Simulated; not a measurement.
**Density-of-states calculation, with input and output: ThRhSi3**

ThRhSi3 (5 atoms in the cell), computed with DFT PBE, scalar-relativistic, plane waves, PAW, no spin polarisation.

The structure derives from a Materials Project entry. It belongs to a series of runs on one base structure; here: no spin, no U: the state that is screened. Figures and captions count atoms from 1; the log counts them from 0 in places.

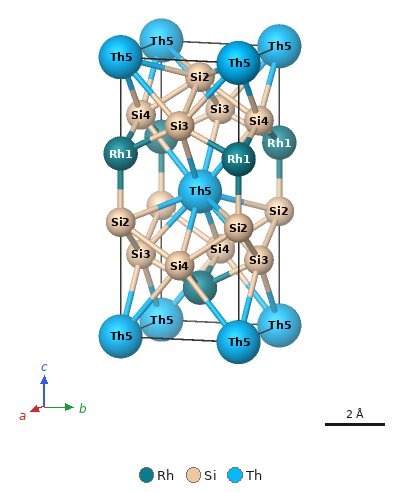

*The structure (ball-and-stick view of the cell 2 times as large as that of the calculation, set on its symmetry axes, seen slightly off an axis; atoms are numbered from 1 in the order of the input).*

### Results in brief

```csv
quantity,value
outcome,converged
space group (tolerance 0.01 Å),I4mm (107)
electrons treated,41
free energy,−21548.0483 eV
Fermi energy,14.654 eV
gap on the k-point mesh,none (metallic)
pressure,0.22 GPa
largest force (length of the vector),0.229 eV/Å
hardware,"8 threads of Arm Neoverse V1, 24 GiB of memory available, shared host"
wall time,1.3 s (CPU time 8 s)
peak memory,0.52 GiB
```

### Remarks

Spin–orbit coupling is left out, which matters for Th. The k-point mesh is coarse for a cell of this size, so the results may not be converged.

### The input
```yaml
crystal:
  lattice:
    - [-2.1394412276, 2.1394412276, 4.8357875128]
    - [2.1394412276, -2.1394412276, 4.8357875128]
    - [2.1394412276, 2.1394412276, -4.8357875128]
  atoms:
    - { symbol: Rh, position: [0.6553717023, 0.6553717023, 0.0] }
    - { symbol: Si, position: [0.4097003999, 0.4097003999, 0.0] }
    - { symbol: Si, position: [0.2642343031, 0.7642343031, 0.5] }
    - { symbol: Si, position: [0.7642343031, 0.2642343031, 0.5] }
    - { symbol: Th, position: [1.0004593017, 1.0004593017, 0.0] }
basis:
  ecutwfc: 420
  ecutrho_ratio: 4
kpoints:
  mp_grid: { grid: [4, 4, 4] }
hamiltonian:
  xc: pbe
scf:
  occupations: { method: gaussian, width: 0.05 }
  n_extra_bands: 27
output:
  forces: true
  stress: true
  eigenvalues: true
  populations: true
  hubbard: { sites: [{ species: Th, l: f }] }
  dos: { projected: true, de: 0.02 }
  write_density: true
  write_potential: true
  elf: true
  volumetric_format: npy
```

Launched with:
```bash
dft run input.yaml --threads 8 --pin off --max-ram 12288MiB --backend cpu --events-out ev --progress --plain --runs-dir out
```

### What the program printed
```
Th: projections on atomic orbitals take those of the free atom [Xe 4f14 5d10] 5f0 6s2 6p6 6d2 7s2, of charge +0.00 (hamiltonian.pseudopotentials.projection_atoms); the dataset's partial waves leave at most 9.8e-5 of an orbital's norm unspanned inside its sphere
scf.n_extra_bands = 27 over 21 filled bands (N_el = 41.0): the run solves 48 bands
Engine: dft, aarch64-unknown-linux-gnu
Pseudopotentials: kind: paw
Pseudopotential: Rh, paw, valence charge 17, recommended cutoff 420 eV (normal), Rh.paw
Pseudopotential: Si, paw, valence charge 4, recommended cutoff 420 eV (normal), Si.paw
Pseudopotential: Th, paw, valence charge 12, recommended cutoff 420 eV (normal), Th.paw
Functional definition: PBE
  parameter kappa = 0.804
  parameter beta = 0.06672455060314922
  exchange = pbe_x(kappa = kappa, mu = beta*pi^2/3)
  correlation = pbe_c(beta = beta)
Crystal: 5 atoms, lattice volume = 88.538 Å³
Basis set: ecut = 420 eV, 1737 PW (Γ), exchange–correlation on 80×80×80 points (8 copies of the dense FFT grid, shifted against one another)
Bands: 48, of which v1, the nominal top of the filled ones, is band 21 counted from 1 (20 counted from 0)
Symmetry: 8 space group operations
Space group: I4mm (ITA 107), of the structure as read, at distance tolerance 4.5e-5 Å
k-points: 13 of 64 (time reversal used)
Non-local potential: Rh, projectors of the file, l = 0: 3, l = 1: 2, l = 2: 2, l = 3: 1
Non-local potential: Si, projectors of the file, l = 0: 2, l = 1: 2, l = 2: 2
Non-local potential: Th, projectors of the file, l = 0: 3, l = 1: 2, l = 2: 2, l = 3: 3
PAW form: soft (Blöchl's): semilocal exchange-correlation on the pseudo side does not see the compensation charge
PAW one-centre angular grid: Rh, 590 points (default); XC on 64 Gauss nodes
PAW one-centre angular grid: Si, 110 points (default); XC on 64 Gauss nodes
PAW one-centre angular grid: Th, 590 points (default); XC on 64 Gauss nodes
Initial density: superposition of atomic densities (neutral atoms: chi_scale 0, normalization atom), corrected by the library's trained network
Initial wavefunctions: pseudopotential atomic-orbital guess
Functional: x = pbe(κ = 0.804, μ = 0.2195149727645171), c = pbe(β = 0.06672455060314922)
SCF iter   1: F=—  HF=-21548.050644 eV  |F-HF|=—  |Δ(HF+E_count)|=         —  Δρ=4.98e-3  dr2=2.36e-2  ethr=1.77e-3  ⟨swp⟩=5.1  Hψ=2619  notcnv=0  defer=121
preconditioner: auto → Kerker (q_TF=auto, 2.400 Å⁻¹)  [metal: Δε(μ)=0.032 eV  Ē_g=13.373 eV  σ=0.050 eV  W_gap=0.33  n_scr=14 (ndim 8)  ℏωp=22.0 eV  f_vac=0.000  D(μ)=1.90/eV (n_scr^D=10)]
SCF iter   2: F=—  HF=-21548.049767 eV  |F-HF|=—  |Δ(HF+E_count)|=   8.77e-4  Δρ=2.96e-3  dr2=1.07e-2  ethr=5.77e-5  ⟨swp⟩=1.0  Hψ=728  notcnv=0  defer=175
SCF iter   3: F=—  HF=-21548.048303 eV  |F-HF|=—  |Δ(HF+E_count)|=   1.46e-3  Δρ=3.90e-4  dr2=1.75e-4  ethr=2.60e-5  ⟨swp⟩=2.0  Hψ=585  notcnv=0  defer=175
SCF iter   4: F=—  HF=-21548.048278 eV  |F-HF|=—  |Δ(HF+E_count)|=   2.49e-5  Δρ=1.43e-4  dr2=2.30e-5  ethr=4.26e-7  ⟨swp⟩=2.4  Hψ=563  notcnv=0  defer=175
SCF iter   5: F=—  HF=-21548.048283 eV  |F-HF|=—  |Δ(HF+E_count)|=   5.05e-6  Δρ=2.55e-5  dr2=5.31e-7  ethr=5.60e-8  ⟨swp⟩=2.6  Hψ=552  notcnv=0  defer=175
SCF iter   6: F=-21548.048283 eV  HF=-21548.048283 eV  |F-HF|=9.18e-9  |Δ(HF+E_count)|=   6.77e-8  Δρ=6.03e-6  dr2=2.75e-8  ethr=2.44e-10  ⟨swp⟩=16.5  Hψ=4811  notcnv=0
SCF 1 converged in 6 iterations: F = -21548.048283 eV  dr2 = 2.75e-8
  greatest PAW one-centre occupation: 1.000 electrons in one spin orbital (limit 2), on the Rh atom at site 0 (counted from 0), in its partial waves of l = 0
```

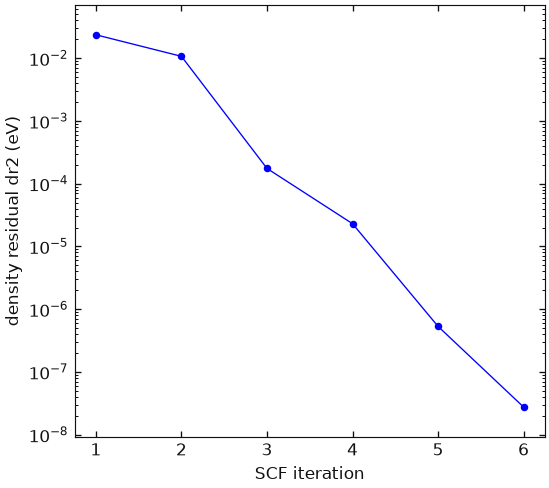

*Convergence of the self-consistent field: density residual dr2 against the SCF iteration.*

The residual falls at every step.

```
SCF converged after 6 iterations
Free energy (F): -21548.048283 eV
Harris-Foulkes:  -21548.048283 eV  (|F-HF|=9.18e-9)
Internal energy: -21548.046296 eV  (E = F + TS)
E sigma→0 (E₀):  -21548.047290 eV
Entropy (-TS):   -0.001987 eV (-0.397 meV/atom)
Fermi energy:    14.654297 eV
--- Per-component energies (eV) ---
  E_band       = -141.898650
  E_kinetic    = 927.714448
  E_local      = -3054.244926  (includes V_loc(G=0)·N_el)
  E_nonlocal   = 588.440650
  E_hartree    = 1161.979414
  E_xc         = -780.888130
  E_vxc        = -602.592421  (∫ρ·V_xc dr)
  E_paw        = -17173.753355  (= ΣΔE_a)
  E_vpaw       = -325.179513  (= ΣTr[D̂ρ^β])
  E_aug_tail   = 0.000925  (compensation charges beyond the density's cutoff)
  E_ewald      = -3217.295321
  E_smearing   = -0.001987  (= −TS)
  E_closure    = 0.000000  (closes the sum)
  Σ components = -21548.048283   (vs F -21548.048283, Δ=0.00e0)
--- Forces (eV/Å), atoms counted from 1 ---
  atom   1  Rh    -0.00000000     0.00000000    -0.11737999
  atom   2  Si     0.00000000    -0.00000000     0.02018557
  atom   3  Si     0.00000000     0.00000000     0.16320273
  atom   4  Si     0.00000000     0.00000000     0.16320273
  atom   5  Th    -0.00000000     0.00000000    -0.22926738
  max |Σ_I F_I| component: 5.63e-5 eV/Å
--- Stress (GPa, compression-positive) ---
        0.760625       0.000000      -0.000000
        0.000000       0.760625      -0.000000
       -0.000000       0.000000      -0.857939
  P = ⅓ Tr σ = 0.2211 GPa (2.211 kbar)
--- Band table (eV; the first three rows and the last of 13) ---
  k-point 0: bands = ["-64.4026", "-32.3594", "-32.3277", "-32.3277", "-25.2196", "-3.3967", "-3.1135", "-3.1135", "2.4696", "7.8088", "7.8445", "9.1389", "9.1389", "10.5702", "10.6184", "11.2048", "11.6419", "12.4321", "12.4321", "14.1224", "14.1224", "15.2702", "15.4560", "16.0351", "16.2353", "16.2353", "16.7946", "17.0465", "17.3817", "17.6086", "17.6086", "18.8285", "18.8285", "19.3447", "19.8565", "20.4653", "20.4653", "21.0269", "21.9105", "23.7860", "24.0405", "24.0405", "25.4080", "25.7871", "26.1190", "26.1190", "27.3064", "28.8317"]
  k-point 1: bands = ["-64.4025", "-32.3591", "-32.3288", "-32.3287", "-25.2109", "-3.3702", "-3.3056", "-3.2671", "3.5782", "6.4503", "7.3852", "9.0503", "9.9545", "10.3254", "10.7056", "11.3434", "11.8684", "12.1202", "12.6036", "13.0497", "14.3949", "15.5499", "15.9529", "16.1380", "16.1856", "16.2887", "16.7818", "17.0355", "17.2956", "17.4880", "18.3328", "18.4298", "18.6721", "19.0334", "20.3946", "20.4148", "21.4064", "21.9346", "23.2557", "23.4213", "24.3621", "25.2723", "25.4155", "26.4815", "27.2022", "27.6849", "27.8744", "28.3550"]
  k-point 2: bands = ["-64.4024", "-32.3588", "-32.3297", "-32.3297", "-25.2027", "-3.4429", "-3.4140", "-3.3254", "5.2123", "5.7360", "6.2595", "8.9835", "9.4549", "10.9617", "11.0050", "11.2145", "11.3924", "11.5825", "12.1780", "12.3629", "15.8535", "15.8987", "16.1469", "16.4640", "16.4784", "16.5296", "16.5476", "17.5059", "18.0613", "18.4925", "18.6198", "19.0258", "19.4238", "19.4955", "20.4446", "20.6095", "20.6795", "22.3264", "22.3605", "22.7204", "24.2702", "24.7058", "25.0722", "25.3200", "25.8051", "26.8460", "27.5307", "28.1669"]
  k-point 12: bands = ["-64.4025", "-32.3597", "-32.3277", "-32.3277", "-25.2184", "-3.5596", "-3.1210", "-3.1210", "3.5608", "6.3390", "7.4684", "9.6330", "9.6330", "9.7184", "11.2778", "11.6533", "11.6533", "11.7785", "13.6544", "14.6696", "14.6696", "15.3671", "15.5049", "15.8509", "16.2263", "16.3152", "16.3152", "16.6266", "16.9653", "16.9653", "17.2706", "17.9239", "17.9239", "18.0619", "19.2927", "20.3097", "20.6115", "20.6115", "21.9984", "23.1264", "26.0485", "26.0485", "26.3274", "26.9808", "26.9808", "27.9593", "28.0618", "30.7336"]
--- Löwdin populations: 5 sites ---
  site symbol       q [e]
     0     Rh     16.8373
     1     Si      4.0134
     2     Si      3.9585
     3     Si      3.9585
     4     Th     11.8998
  spilling = 0.008109 (of n_electrons = 41.000000)
--- Occupation matrices: 1 shell (Löwdin-built; ε = 2.00e-2, provisional) ---
  Th4 f_5F: site group C4v (4mm)
  Th4 f_5F -      Tr n = 0.3379  λ = 0.027 0.027 0.053 0.057 0.057 0.059 0.059  [2× xz2 0.46 E(1.00) | 5× z3 0.20 E(0.40)]
  Tr n, λ and their labels are of the run-group-symmetrised matrices; stabiliser: 16 of 16 elements of G0×{1,Θ} (closed), max defect 2.9e-16 at τ = 4.2e-3
```

### File populations.tsv
```
# site	symbol	l	j	q
# orbitals = lowdin
# n_electrons = 41.000000
# spilling = 0.008109
# projection_atom_Th: [Xe 4f14 5d10] 5f0 6s2 6p6 6d2 7s2
0	Rh	0_4S	-	1.977241
0	Rh	0_5S	-	0.499709
0	Rh	1_4P	-	5.984126
0	Rh	2_4D	-	8.376273
1	Si	0_3S	-	1.225339
1	Si	1_3P	-	2.788046
2	Si	0_3S	-	1.288731
2	Si	1_3P	-	2.669775
3	Si	0_3S	-	1.288731
3	Si	1_3P	-	2.669775
4	Th	0_6S	-	1.926512
4	Th	0_7S	-	0.479798
4	Th	1_6P	-	5.948318
4	Th	2_6D	-	2.869407
4	Th	3_5F	-	0.675763
```

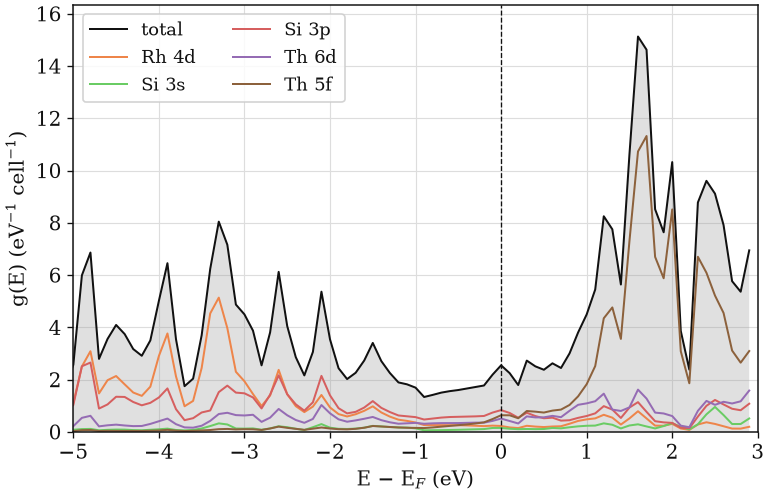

*Density of states (projected on Löwdin-orthogonalised atomic shells), with energies from the Fermi level.*

There are states at the Fermi level: a metal at this level of theory.

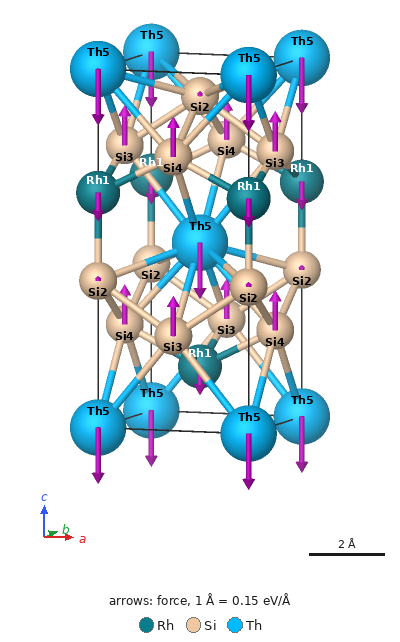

*Forces on the atoms as pink arrows (ball-and-stick view of the cell 2 times as large as that of the calculation, set on its symmetry axes, seen slightly off an axis; atoms are numbered from 1 in the order of the input).*

The largest act on Th5 (0.23 eV/Å); Si3, Si4 (0.16 eV/Å); Rh1 (0.12 eV/Å). 

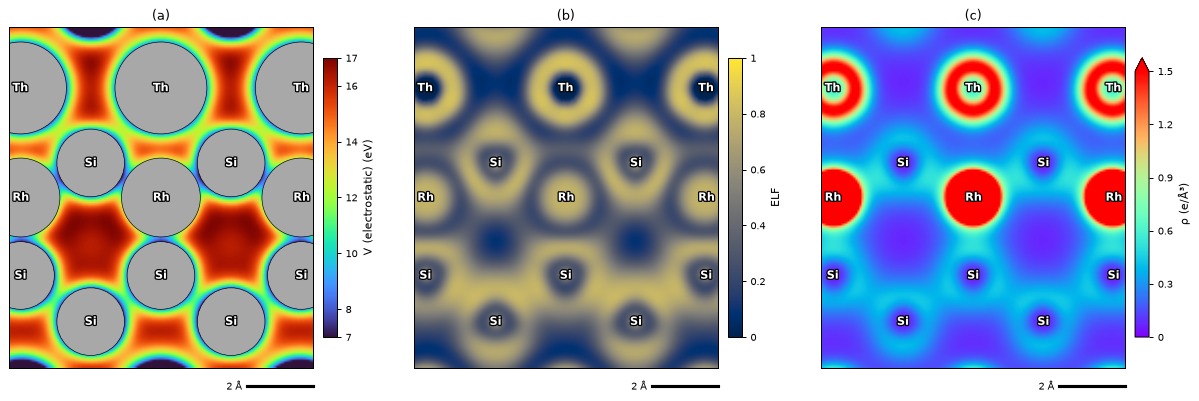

*(a) electrostatic potential energy of an electron; (b) electron localisation function; (c) valence electron density on the (010) plane of the conventional cell. Grey discs, where drawn, cover atomic cores.*

Si–Rh (2.38 Å): ρ is about 0.56 e/Å³ halfway; the ELF is about 0.40 at the midpoint. Si–Si (2.56 Å): ρ at the midpoint is about 0.38 e/Å³, a local maximum along the line; the ELF peaks at about 0.80 between the atoms (localised, shared-pair bonding). Th–Si (3.13 Å): the density is about 0.21 e/Å³ at the midpoint; the ELF peaks at about 0.65 in the valence shell of Si, 0.9 Å from its nucleus, and drops to about 0.20 between the two atoms; no shared pair; the contact is polar. Away from the nuclei the density in this plane falls to 0.07 e/Å³ at its lowest. The strong features right at Rh and Th lie inside the PAW spheres (semicore, d or f shells) and say nothing about bonding. Outside the cores the potential energy rises away from the atoms and is highest about 1.8 Å from the nearest atoms; outside the discs it spans about 10 eV, and its zero is arbitrary. The fields are those of the smooth PAW valence density.
